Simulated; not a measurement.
**Run report: GaSb, geometry relaxation (part 1 of 3)**

The run: geometry relaxation of GaSb (slab, 14 atoms in the cell). Method and program: DFT LDA, scalar-relativistic, plane waves, PAW, no spin polarisation.

The structure derives from an entry of the Crystallography Open Database.

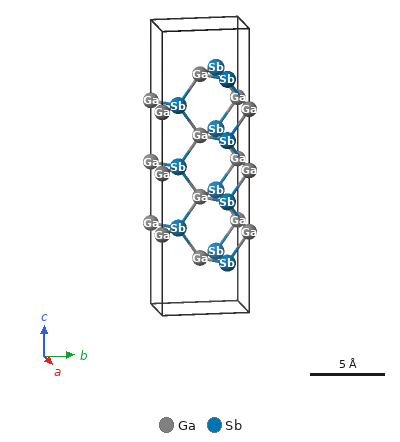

Figure 1. The structure as given in the input (ball-and-stick view of the cell of the calculation, with the vacuum cut short, seen slightly off an axis). Near neighbours in the crystal (not all of them lie inside the picture): Ga has 3 Sb at 2.62 Å; Sb has 3 Ga at 2.62 Å; Ga has 4 Sb at 2.62 Å; Sb has 4 Ga at 2.62 Å.

**Key numbers**

| quantity | value |
| --- | --- |
| outcome | converged |
| electrons treated | 196 |
| free energy | −70299.2539 eV |
| work function, top face | 4.51 eV |
| work function, bottom face | 4.51 eV |
| Fermi energy | 2.175 eV |
| gap on the k-point mesh | 0.25 eV |
| final volume | 720.44 Å³ |
| work function (upper face) | 4.51 eV |
| largest force (length of the vector) at the end | 0.022 eV/Å |
| hardware | 2 threads of Intel Xeon (Sapphire Rapids), 64 GiB of memory available, shared host |
| wall time | 7.8 min (CPU time 15 min) |
| peak memory | 2 GiB |

**Remarks**

Warnings of the run: the exchange-correlation potential is rough where the density is thin.

**Input**
```yaml
crystal:
  lattice:
    - [4.27809114, 0.0, 0.0]
    - [0.0, 6.0501345112, 0.0]
    - [0.0, 0.0, 27.83427342]
  atoms:
    - { symbol: Ga, position: [0.5, 0.5, 0.269451977] }
    - { symbol: Sb, position: [0.0, 0.75, 0.269451977] }
    - { symbol: Ga, position: [0.0, 0.0, 0.346301318] }
    - { symbol: Sb, position: [0.5, 0.25, 0.346301318] }
    - { symbol: Ga, position: [0.5, 0.5, 0.423150659] }
    - { symbol: Sb, position: [0.0, 0.75, 0.423150659] }
    - { symbol: Ga, position: [0.0, 0.0, 0.5] }
    - { symbol: Sb, position: [0.5, 0.25, 0.5] }
    - { symbol: Ga, position: [0.5, 0.5, 0.576849341] }
    - { symbol: Sb, position: [0.0, 0.75, 0.576849341] }
    - { symbol: Ga, position: [0.0, 0.0, 0.653698682] }
    - { symbol: Sb, position: [0.5, 0.25, 0.653698682] }
    - { symbol: Ga, position: [0.5, 0.5, 0.730548023] }
    - { symbol: Sb, position: [0.0, 0.75, 0.730548023] }
basis:
  ecutwfc: 420
kpoints:
  mp_grid: { grid: [8, 6, 1] }
hamiltonian:
  xc: lda
scf:
  occupations: { method: gaussian, width: 0.1 }
output:
  forces: true
  eigenvalues: true
  write_density: true
  write_potential: true
  elf: true
  volumetric_format: npy
relax:
  adjacent_minimum: "off"
  f_tol: 0.02
  max_steps: 60
efield:
  axis: 3
  dipole_correction: true
```

Run as:
```bash
dft run input.yaml --threads 2 --pin off --max-ram 5120MiB --backend cpu --events-out ev --progress --plain --runs-dir out
```

**The program's output**
```
Engine: dft, x86_64-unknown-linux-gnu
Pseudopotentials: kind: paw
Pseudopotential: Ga, paw, valence charge 13, recommended cutoff 420 eV (normal), Ga.paw
Pseudopotential: Sb, paw, valence charge 15, recommended cutoff 420 eV (normal), Sb.paw
Functional definition: SPW92
  exchange = slater_x
  correlation = pw_c
Crystal: 14 atoms, lattice volume = 720.435 Å³
Basis set: ecut = 420 eV, 14067 PW (Γ)
Bands: 118, of which v1, the nominal top of the filled ones, is band 98 counted from 1 (97 counted from 0)
Symmetry: 2 space group operations
k-points: 20 of 48 (time reversal used)
Non-local potential: Ga, projectors of the file, l = 0: 2, l = 1: 2, l = 2: 3, l = 3: 1
Non-local potential: Sb, projectors of the file, l = 0: 2, l = 1: 2, l = 2: 2, l = 3: 2
PAW form: soft (Blöchl's): semilocal exchange-correlation on the pseudo side does not see the compensation charge
PAW frozen core: Ga, regenerated for the run's functional, and the local potential with it (the file was generated under x = pbe(κ = 0.804, μ = 0.2195149727645171), c = pbe(β = 0.06672455060314922))
PAW frozen core: Sb, regenerated for the run's functional, and the local potential with it (the file was generated under x = pbe(κ = 0.804, μ = 0.2195149727645171), c = pbe(β = 0.06672455060314922))
PAW one-centre angular grid: Ga, 590 points (default); XC on 64 Gauss nodes
PAW one-centre angular grid: Sb, 590 points (default); XC on 64 Gauss nodes
Initial density: superposition of atomic densities (neutral atoms: chi_scale 0, normalization atom), corrected by the library's trained network
Initial wavefunctions: pseudopotential atomic-orbital guess
Functional: x = slater, c = lda
SCF iter   1: F=—  HF=-70298.000354 eV  |F-HF|=—  |Δ(HF+E_count)|=         —  Δρ=4.66e-3  dr2=1.09e-1  ethr=1.77e-3  p=0.000 e·Å  D=2.11e-13 V/Å  ΔV_dip=-0.00 eV  dr2_dipole=1.41e-7  V_vac-E_F(+/−)=4.87/4.87 eV  ⟨swp⟩=7.0  Hψ=9747  notcnv=0  defer=34
efield: sawtooth ramp at fractional position 0.9500 (placed from the atoms, in the widest stretch of the axis that holds none; the zero of the levels goes with the place), width 0.1000; the density the first Hamiltonian is built on has a dipole p = 0.000 e·Å; the dipole correction subtracts the counter field D = 2.11e-13 V/Å, which shifts the + side's vacuum level by -0.00 eV against the − side's; the planar-averaged density in the ramp window peaks in size at 5.1e-6 e/Å³
preconditioner: auto → LDOS  [metal: Δε(μ)=0.038 eV  Ē_g=13.590 eV  σ=0.100 eV  W_gap=0.21  n_scr=140 (ndim 8)  ℏωp=15.5 eV  f_vac=0.441  D(μ)=2.63/eV (n_scr^D=6)  β→1.0]
SCF iter   2: F=—  HF=-70297.992839 eV  |F-HF|=—  |Δ(HF+E_count)|=   7.51e-3  Δρ=1.79e-3  dr2=3.47e-2  ethr=5.58e-5  p=0.000 e·Å  D=2.74e-6 V/Å  ΔV_dip=-0.00 eV  dr2_dipole=2.53e-7  V_vac-E_F(+/−)=4.80/4.80 eV  ⟨swp⟩=2.0  Hψ=4830  notcnv=0  defer=249
SCF iter   3: F=—  HF=-70297.979890 eV  |F-HF|=—  |Δ(HF+E_count)|=   1.29e-2  Δρ=7.09e-4  dr2=7.14e-3  ethr=1.77e-5  p=-0.000 e·Å  D=-1.24e-7 V/Å  ΔV_dip=0.00 eV  dr2_dipole=1.18e-8  V_vac-E_F(+/−)=4.80/4.80 eV  ⟨swp⟩=2.0  Hψ=4074  notcnv=0  defer=249
SCF iter   4: F=—  HF=-70297.977884 eV  |F-HF|=—  |Δ(HF+E_count)|=   2.01e-3  Δρ=1.85e-4  dr2=3.85e-4  ethr=3.64e-6  p=-0.000 e·Å  D=-7.26e-8 V/Å  ΔV_dip=0.00 eV  dr2_dipole=2.17e-9  V_vac-E_F(+/−)=4.80/4.80 eV  ⟨swp⟩=2.0  Hψ=3898  notcnv=0  defer=180
SCF iter   5: F=—  HF=-70297.977790 eV  |F-HF|=—  |Δ(HF+E_count)|=   9.44e-5  Δρ=4.12e-5  dr2=2.58e-5  ethr=1.96e-7  p=0.000 e·Å  D=4.24e-8 V/Å  ΔV_dip=-0.00 eV  dr2_dipole=5.80e-10  V_vac-E_F(+/−)=4.80/4.80 eV  ⟨swp⟩=2.0  Hψ=4201  notcnv=0  defer=120
iter 6 did not close the SCF: its close was put off until two iterations running show no level that it waits for move by more than its bar (scf_convergence_deferred on its scf_iter line)
SCF iter   6: F=-70297.977791 eV  HF=-70297.977795 eV  |F-HF|=4.04e-6  |Δ(HF+E_count)|=   5.42e-6  Δρ=2.20e-5  dr2=6.14e-6  ethr=5.10e-9  p=-0.000 e·Å  D=-2.47e-8 V/Å  ΔV_dip=0.00 eV  dr2_dipole=7.39e-11  V_vac-E_F(+/−)=4.80/4.80 eV  ⟨swp⟩=20.4  Hψ=26460  notcnv=0
SCF iter   7: F=-70297.977795 eV  HF=-70297.977795 eV  |F-HF|=2.52e-7  |Δ(HF+E_count)|=   1.31e-7  Δρ=7.60e-6  dr2=8.69e-7  ethr=3.13e-9  p=-0.000 e·Å  D=-1.99e-8 V/Å  ΔV_dip=0.00 eV  dr2_dipole=1.42e-12  V_vac-E_F(+/−)=4.80/4.80 eV  ⟨swp⟩=11.5  Hψ=19248  notcnv=0
SCF 1 converged in 7 iterations: F = -70297.977795 eV  dr2 = 8.69e-7
  greatest PAW one-centre occupation: 0.998 electrons in one spin orbital (limit 2), on the Sb atom at site 1 (counted from 0), in its partial waves of l = 2
relax step   1: F+E_penalty+E_count = -70297.97779504 eV  Δ(F+E_penalty+E_count) = +0.000e0 eV  max|allowed force component| = 1.020e0 eV/Å  Δτ_max = 0.0000 Å  (7 SCF iters, dr2 threshold 1.00e-5 eV, accepted)
Initial density: handed on by an earlier stage of this run
Initial wavefunctions: those handed on with the density
iter 1 solved again at ethr=3.05e-5 eV; its pass at ethr=3.10e-3 eV (dr2=5.97e-2 eV) is discarded
SCF iter   1: F=—  HF=-70298.760404 eV  |F-HF|=—  |Δ(HF+E_count)|=         —  Δρ=3.71e-3  dr2=6.01e-2  ethr=3.05e-5  p=-0.000 e·Å  D=-1.99e-8 V/Å  ΔV_dip=0.00 eV  dr2_dipole=3.04e-14  V_vac-E_F(+/−)=4.79/4.79 eV  ⟨swp⟩=2.0  Hψ=8270  notcnv=0  defer=239
efield: sawtooth ramp at fractional position 0.9500 (handed on by an earlier solve), width 0.1000; the density the first Hamiltonian is built on has a dipole p = -0.000 e·Å; the dipole correction subtracts the counter field D = -1.99e-8 V/Å, which shifts the + side's vacuum level by +0.00 eV against the − side's; the planar-averaged density in the ramp window peaks in size at 4.2e-6 e/Å³
preconditioner: auto → LDOS  [metal: Δε(μ)=0.031 eV  Ē_g=13.606 eV  σ=0.100 eV  W_gap=0.18  n_scr=140 (ndim 8)  ℏωp=15.5 eV  f_vac=0.439  D(μ)=0.47/eV (n_scr^D=2)  β→1.0]
SCF iter   2: F=—  HF=-70298.754756 eV  |F-HF|=—  |Δ(HF+E_count)|=   5.65e-3  Δρ=1.22e-3  dr2=3.52e-2  ethr=3.05e-5  p=0.000 e·Å  D=5.43e-8 V/Å  ΔV_dip=-0.00 eV  dr2_dipole=9.64e-13  V_vac-E_F(+/−)=4.76/4.76 eV  ⟨swp⟩=2.0  Hψ=3660  notcnv=0  defer=239
SCF iter   3: F=—  HF=-70298.748058 eV  |F-HF|=—  |Δ(HF+E_count)|=   6.70e-3  Δρ=3.79e-4  dr2=5.77e-3  ethr=1.80e-5  p=-0.000 e·Å  D=-6.50e-8 V/Å  ΔV_dip=0.00 eV  dr2_dipole=5.06e-13  V_vac-E_F(+/−)=4.83/4.83 eV  ⟨swp⟩=2.0  Hψ=3759  notcnv=0  defer=240
SCF iter   4: F=—  HF=-70298.747167 eV  |F-HF|=—  |Δ(HF+E_count)|=   8.92e-4  Δρ=1.01e-4  dr2=1.18e-4  ethr=2.94e-6  p=0.000 e·Å  D=2.11e-8 V/Å  ΔV_dip=-0.00 eV  dr2_dipole=5.84e-14  V_vac-E_F(+/−)=4.80/4.80 eV  ⟨swp⟩=2.1  Hψ=3563  notcnv=0  defer=242
SCF iter   5: F=-70298.747131 eV  HF=-70298.747137 eV  |F-HF|=5.98e-6  |Δ(HF+E_count)|=   2.97e-5  Δρ=2.40e-5  dr2=8.74e-6  ethr=3.32e-8  p=0.000 e·Å  D=4.04e-8 V/Å  ΔV_dip=-0.00 eV  dr2_dipole=3.87e-13  V_vac-E_F(+/−)=4.80/4.80 eV  ⟨swp⟩=19.4  Hψ=24657  notcnv=0
SCF 2 converged in 5 iterations: F = -70298.747131 eV  dr2 = 8.74e-6
  greatest PAW one-centre occupation: 0.998 electrons in one spin orbital (limit 2), on the Sb atom at site 13 (counted from 0), in its partial waves of l = 2
relax step   2: F+E_penalty+E_count = -70298.74713089 eV  Δ(F+E_penalty+E_count) = -7.693e-1 eV  max|allowed force component| = 7.476e-1 eV/Å  Δτ_max = 0.1948 Å  (5 SCF iters, dr2 threshold 6.50e-5 eV, accepted)
SCF iter   1: F=—  HF=-70299.136153 eV  |F-HF|=—  |Δ(HF+E_count)|=         —  Δρ=3.47e-3  dr2=7.38e-2  ethr=2.33e-4  p=0.000 e·Å  D=4.04e-8 V/Å  ΔV_dip=-0.00 eV  dr2_dipole=8.09e-12  V_vac-E_F(+/−)=4.67/4.67 eV  ⟨swp⟩=4.8  Hψ=5880  notcnv=0  defer=230
efield: sawtooth ramp at fractional position 0.9500 (handed on by an earlier solve), width 0.1000; the density the first Hamiltonian is built on has a dipole p = 0.000 e·Å; the dipole correction subtracts the counter field D = 4.04e-8 V/Å, which shifts the + side's vacuum level by -0.00 eV against the − side's; the planar-averaged density in the ramp window peaks in size at 5.2e-6 e/Å³
preconditioner: auto → Resta (q_TF=auto, 2.196 Å⁻¹)  ε∞=2.3  [insulator: Δε(μ)=0.217 eV  Ē_g=13.603 eV  σ=0.100 eV  W_gap=0.88  n_scr=140 (ndim 8)  ℏωp=15.5 eV  f_vac=0.441  D(μ)=0.15/eV (n_scr^D=0)  ε∞_Penn≈2.3  vacuum switching on, ρ_ref=1.3e-2 e/Å³]
SCF iter   2: F=—  HF=-70299.130805 eV  |F-HF|=—  |Δ(HF+E_count)|=   5.35e-3  Δρ=1.80e-3  dr2=6.57e-2  ethr=3.77e-5  p=0.000 e·Å  D=5.19e-7 V/Å  ΔV_dip=-0.00 eV  dr2_dipole=1.55e-10  V_vac-E_F(+/−)=4.52/4.52 eV  ⟨swp⟩=2.0  Hψ=4164  notcnv=0  defer=240
preconditioner: auto → LDOS  [insulator: Δε(μ)=0.154 eV  Ē_g=13.585 eV  σ=0.100 eV  W_gap=0.72  n_scr=140 (ndim 8)  ℏωp=15.5 eV  f_vac=0.441  D(μ)=0.26/eV (n_scr^D=2)  ε∞_Penn≈2.3  β→1.0]
SCF iter   3: F=—  HF=-70299.130667 eV  |F-HF|=—  |Δ(HF+E_count)|=   1.39e-4  Δρ=7.01e-4  dr2=5.79e-2  ethr=3.35e-5  p=-0.000 e·Å  D=-1.79e-7 V/Å  ΔV_dip=0.00 eV  dr2_dipole=3.54e-11  V_vac-E_F(+/−)=4.72/4.72 eV  ⟨swp⟩=2.0  Hψ=2548  notcnv=0  defer=240
SCF iter   4: F=—  HF=-70299.125413 eV  |F-HF|=—  |Δ(HF+E_count)|=   5.25e-3  Δρ=2.55e-4  dr2=1.85e-3  ethr=2.95e-5  p=0.000 e·Å  D=9.59e-9 V/Å  ΔV_dip=-0.00 eV  dr2_dipole=7.97e-13  V_vac-E_F(+/−)=4.63/4.63 eV  ⟨swp⟩=2.0  Hψ=2391  notcnv=0  defer=240
SCF iter   5: F=—  HF=-70299.125191 eV  |F-HF|=—  |Δ(HF+E_count)|=   2.22e-4  Δρ=7.86e-5  dr2=1.94e-4  ethr=9.43e-7  p=-0.000 e·Å  D=-1.17e-7 V/Å  ΔV_dip=0.00 eV  dr2_dipole=2.68e-12  V_vac-E_F(+/−)=4.63/4.63 eV  ⟨swp⟩=2.4  Hψ=3550  notcnv=0  defer=241
SCF iter   6: F=-70299.125164 eV  HF=-70299.125167 eV  |F-HF|=3.39e-6  |Δ(HF+E_count)|=   2.39e-5  Δρ=3.13e-5  dr2=1.08e-5  ethr=1.78e-8  p=0.000 e·Å  D=2.49e-8 V/Å  ΔV_dip=-0.00 eV  dr2_dipole=4.17e-13  V_vac-E_F(+/−)=4.63/4.63 eV  ⟨swp⟩=19.2  Hψ=24230  notcnv=0
SCF 3 converged in 6 iterations: F = -70299.125164 eV  dr2 = 1.08e-5
relax step   3: F+E_penalty+E_count = -70299.12516360 eV  Δ(F+E_penalty+E_count) = -3.780e-1 eV  max|allowed force component| = 3.237e-1 eV/Å  Δτ_max = 0.1950 Å  (6 SCF iters, dr2 threshold 3.49e-5 eV, accepted)
SCF iter   1: F=—  HF=-70299.254426 eV  |F-HF|=—  |Δ(HF+E_count)|=         —  Δρ=3.33e-3  dr2=8.04e-2  ethr=3.02e-4  p=0.000 e·Å  D=2.49e-8 V/Å  ΔV_dip=-0.00 eV  dr2_dipole=1.39e-11  V_vac-E_F(+/−)=4.56/4.56 eV  ⟨swp⟩=4.0  Hψ=5455  notcnv=0  defer=225
efield: sawtooth ramp at fractional position 0.9500 (handed on by an earlier solve), width 0.1000; the density the first Hamiltonian is built on has a dipole p = 0.000 e·Å; the dipole correction subtracts the counter field D = 2.49e-8 V/Å, which shifts the + side's vacuum level by -0.00 eV against the − side's; the planar-averaged density in the ramp window peaks in size at 6.6e-6 e/Å³
preconditioner: auto → Resta (q_TF=auto, 2.196 Å⁻¹)  ε∞=2.3  [insulator: Δε(μ)=0.300 eV  Ē_g=13.613 eV  σ=0.100 eV  W_gap=0.97  n_scr=140 (ndim 8)  ℏωp=15.5 eV  f_vac=0.445  D(μ)=0.05/eV (n_scr^D=0)  ε∞_Penn≈2.3  vacuum switching on, ρ_ref=1.3e-2 e/Å³]
SCF iter   2: F=—  HF=-70299.250900 eV  |F-HF|=—  |Δ(HF+E_count)|=   3.53e-3  Δρ=1.73e-3  dr2=7.98e-2  ethr=4.10e-5  p=0.000 e·Å  D=5.81e-7 V/Å  ΔV_dip=-0.00 eV  dr2_dipole=2.66e-10  V_vac-E_F(+/−)=4.38/4.38 eV  ⟨swp⟩=2.0  Hψ=2914  notcnv=0  defer=240
SCF iter   3: F=—  HF=-70299.245625 eV  |F-HF|=—  |Δ(HF+E_count)|=   5.28e-3  Δρ=1.19e-3  dr2=2.36e-2  ethr=4.07e-5  p=-0.000 e·Å  D=-1.08e-6 V/Å  ΔV_dip=0.00 eV  dr2_dipole=5.54e-10  V_vac-E_F(+/−)=4.55/4.55 eV  ⟨swp⟩=2.0  Hψ=2382  notcnv=0  defer=240
SCF iter   4: F=—  HF=-70299.244100 eV  |F-HF|=—  |Δ(HF+E_count)|=   1.52e-3  Δρ=5.73e-4  dr2=3.85e-3  ethr=1.21e-5  p=0.000 e·Å  D=2.22e-6 V/Å  ΔV_dip=-0.00 eV  dr2_dipole=2.45e-9  V_vac-E_F(+/−)=4.53/4.53 eV  ⟨swp⟩=2.0  Hψ=2267  notcnv=0  defer=240
SCF iter   5: F=—  HF=-70299.243903 eV  |F-HF|=—  |Δ(HF+E_count)|=   1.97e-4  Δρ=1.39e-4  dr2=2.52e-4  ethr=1.96e-6  p=-0.000 e·Å  D=-9.20e-6 V/Å  ΔV_dip=0.00 eV  dr2_dipole=4.15e-8  V_vac-E_F(+/−)=4.51/4.51 eV  ⟨swp⟩=2.0  Hψ=2438  notcnv=0  defer=243
SCF iter   6: F=-70299.243905 eV  HF=-70299.243905 eV  |F-HF|=3.30e-8  |Δ(HF+E_count)|=   1.88e-6  Δρ=3.04e-5  dr2=7.01e-6  ethr=1.00e-8  p=0.000 e·Å  D=2.61e-5 V/Å  ΔV_dip=-0.00 eV  dr2_dipole=3.39e-7  V_vac-E_F(+/−)=4.51/4.51 eV  ⟨swp⟩=19.9  Hψ=24487  notcnv=0
SCF 4 converged in 6 iterations: F = -70299.243905 eV  dr2 = 7.01e-6
relax step   4: F+E_penalty+E_count = -70299.24390482 eV  Δ(F+E_penalty+E_count) = -1.187e-1 eV  max|allowed force component| = 1.106e-1 eV/Å  Δτ_max = 0.1747 Å  (6 SCF iters, dr2 threshold 1.96e-5 eV, accepted)
```
